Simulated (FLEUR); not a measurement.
**Ca: 5 runs along one coordinate**

System: Ca (Fm-3m, 1 atom in the cell).
Method: Kohn-Sham DFT of a periodic cell, WC, all-electron, no spin polarisation (FLEUR MaX-R8.1 (later development tree)).

The 5 runs differ only in the geometry, by an even scaling of the cell at fixed fractional positions. The structure derives from an entry of the Crystallography Open Database.

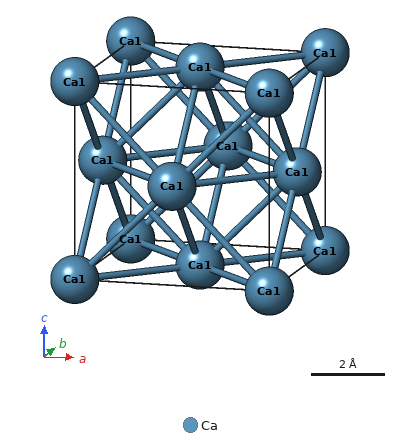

Figure 1. The structure of run 3 (ball-and-stick view of the cell 4 times as large as that of the calculation, set on its symmetry axes, seen slightly off an axis; atoms are numbered from 1 in the order of the input).

**Input of run 3**
```
<?xml version="1.0" encoding="UTF-8" standalone="no"?>
<fleurInput fleurInputVersion="0.39">
   <comment>
      Ca                                                                                                  
   </comment>
   <calculationSetup>
      <cutoffs Kmax="4.1" Gmax="12.7" GmaxXC="12.7" numbands="0"/>
      <scfLoop itmax="60" minDistance="0.00001" maxIterBroyd="15" imix="Anderson" alpha="0.05" precondParam="0.0" spinf="2.0" sdNocoIR="T"/>
      <coreElectrons ctail="T" frcor="F" kcrel="0" coretail_lmax="0"/>
      <xcFunctional name="wc" relativisticCorrections="F"/>
      <magnetism jspins="1"/>
      <soc l_soc="F" theta="0.0" phi="0.0" spav="F"/>
      <expertModes spex="0" secvar="F"/>
      <geometryOptimization l_f="F" forcealpha="1.0" forcemix="BFGS" epsdisp="0.00001" epsforce="0.00001"/>
      <ldaU l_linMix="F" mixParam="0.05" spinf="1.0"/>
   </calculationSetup>
   <cell>
      <bzIntegration valenceElectrons="10.0" mode="hist" fermiSmearingEnergy="0.00183747">
         <kPointListSelection listName="default-1"/>
         <!-- k-points included here -->
         <xi:include xmlns:xi="http://www.w3.org/2001/XInclude" href="kpts.xml"> </xi:include>
      </bzIntegration>
      <!-- symmetry operations included here -->
      <xi:include xmlns:xi="http://www.w3.org/2001/XInclude" href="sym.xml"> </xi:include>
      <bulkLattice scale="1.0">
         <bravaisMatrix>
            <row-1>    0.0000000000000000     5.2802727373573202     5.2802727373573202</row-1>
            <row-2>    5.2802727373573202     0.0000000000000000     5.2802727373573202</row-2>
            <row-3>    5.2802727373573202     5.2802727373573202     0.0000000000000000</row-3>
         </bravaisMatrix>
      </bulkLattice>
   </cell>
   <atomSpecies>
      <species name="Calcium (Ca)" element="Ca" atomicNumber="20">
         <mtSphere radius="2.66" gridPoints="879" logIncrement="0.014"/>
         <atomicCutoffs lmax="11" lnonsphr="8"/>
         <electronConfig flipSpins="F">
            <coreConfig>(1s1/2) (2s1/2) (2p1/2) (2p3/2)</coreConfig>
            <valenceConfig>(3s1/2) (3p1/2) (3p3/2) (4s1/2)</valenceConfig>
         </electronConfig>
         <energyParameters s="4" p="3" d="3" f="4"/>
         <lo type="SCLO" l="0" n="3" eDeriv="0"/>
         <lo type="HELO" l="1" n="4" eDeriv="0"/>
         <lo type="HELO" l="1" n="4" eDeriv="1"/>
         <lo type="SCLO" l="2" n="3" eDeriv="2"/>
         <lo type="SCLO" l="3" n="4" eDeriv="2"/>
      </species>
   </atomSpecies>
   <atomGroups>
      <atomGroup species="Calcium (Ca)">
         <relPos label="                   1">.0000000000 .0000000000 .0000000000</relPos>
         <force calculate="T" relaxXYZ="TTT"/>
      </atomGroup>
   </atomGroups>
   <output dos="F" band="F" slice="F">
      <checks vchk="F" cdinf="F"/>
      <bandDOS minEnergy="-.5*Htr" maxEnergy="0.5*Htr" sigma="0.015" storeEVData="T"/>
      <vacuumDOS vacdos="F" integ="F" star="F" nstars="0" locx1="0.0" locy1="0.0" locx2="0.0" locy2="0.0" nstm="0" tworkf="0.0"/>
      <unfoldingBand unfoldBand="F" supercellX="1" supercellY="1" supercellZ="1"/>
      <plotting iplot="0" polar="F">
         <plot TwoD="T" vec1="  1.0  0.0  0.0" vec2="  0.0  1.0  0.0" vec3="  0.0  0.0  1.0" zero="  0.0  0.0  0.0" file="plot"/>
      </plotting>
      <chargeDensitySlicing numkpt="0" minEigenval="0.0" maxEigenval="0.0" nnne="0" pallst="F"/>
      <specialOutput eonly="F"/>
      <moessbauerParams electricFieldGradient="T" isomerShift="T" coreHyperfine="T" valenceHyperfine="T"/>
      <magneticCircularDichroism mcd="F" energyLo="-10.0" energyUp="0.0"/>
   </output>
  <!-- We include the file relax.xml here to enable relaxations (see documentation) -->
  <xi:include xmlns:xi="http://www.w3.org/2001/XInclude" href="relax.xml"> <xi:fallback/> </xi:include>
</fleurInput>
```

Run 2 has the same physical settings and fractional positions; its lattice vectors (Å) are:
```
   0.000000    2.756436    2.756436
   2.756436    0.000000    2.756436
   2.756436    2.756436    0.000000
```

**Results, with one run withheld**

| run | volume per atom (Å³) | free energy per atom, from the lowest run given (meV) |
| --- | --- | --- |
| 1 | 41.014 | 0.00 |
| 2 | 41.886 | ? |
| 3 | 43.632 | 11.33 |
| 4 | 45.377 | 26.64 |
| 5 | 46.250 | 36.23 |

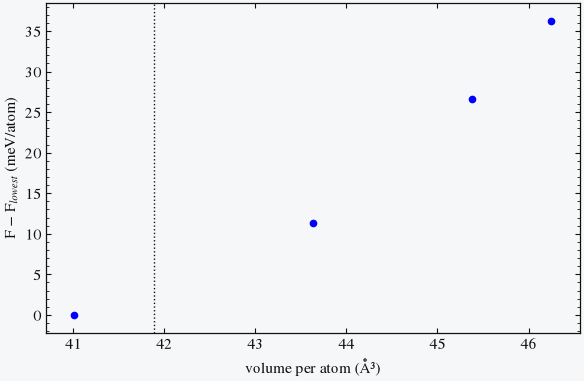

Figure 2. Free energy per atom of the runs given; the dotted line marks run 2.

Fit the runs given and predict run 2.

A quadratic polynomial in V^(−2/3) (the Birch–Murnaghan form), fitted to the 4 runs given, misses them by at most 0.02 meV per atom. With x = V^(−2/3) − 0.08025 Å⁻², it reads F = 14.001 − 6476.1 x + 7.3673e+05 x² (meV per atom). At run 2 it gives 1.98 meV per atom, and the run itself gives 2.03. The fit has no minimum inside this range.

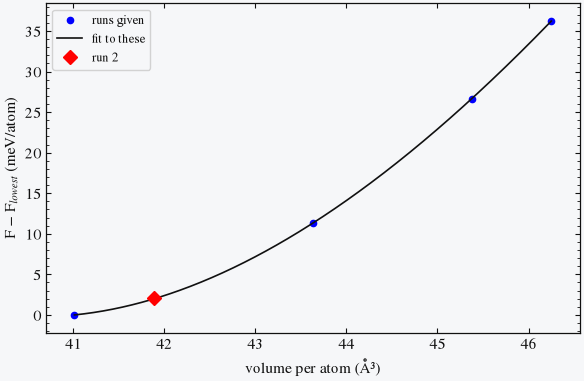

Figure 3. The fit and the withheld run.

**Output (run 2)**
```
Welcome to FLEUR        (www.flapw.de)
      MaX-Release 8.1          (www.max-centre.eu)

 ========== k-point set info ==========
 Selected k-point list: default-1
 k-point list type: mesh
 8 x 8 x 8
 Number of k points: 29

 ------------Calculation Setup---------------------------
 Number of MPI-tasks      :            1
 Number of PE/node        :            1
 Number of OMP-threads    :            1
 Most efficient MPI parallelization for:
           1          29
 Additional eigenvalue parallelization possible
 Number of basis functions:          377
 Approximate size of matrices (H+S) per k-point:         0.002 GB
 --------------------------------------------------------

 Iteration:     1   Distance:       1.88913271 me/bohr^3

 Iteration:     2   Distance:       1.78489345 me/bohr^3

 Iteration:     3   Distance:       0.65026805 me/bohr^3

 Iteration:     4   Distance:       0.15261555 me/bohr^3

 Iteration:     5   Distance:       0.11753142 me/bohr^3

 Iteration:     6   Distance:       0.00691329 me/bohr^3

 Iteration:     7   Distance:       0.00615857 me/bohr^3

 Iteration:     8   Distance:       0.00018521 me/bohr^3

 Iteration:     9   Distance:       0.00013441 me/bohr^3

 Iteration:    10   Distance:       0.00001073 me/bohr^3

 Iteration:    11   Distance:       0.00000388 me/bohr^3

 ********************************************************************
 Run finished successfully
 Stop message:
   all done
 ********************************************************************
```

Wall times: WC equation of state (4 runs), 11 to 14 s each; WC band structure, 16 s. They ran on one thread of Arm Neoverse V2. Launch command of the longest: `inpgen -f crystal.txt -profile fastHighL; fleur_MPI; fleur_MPI (bands)`. This isn't a like-for-like benchmark. The hosts were shared with other jobs, which can slow a run.
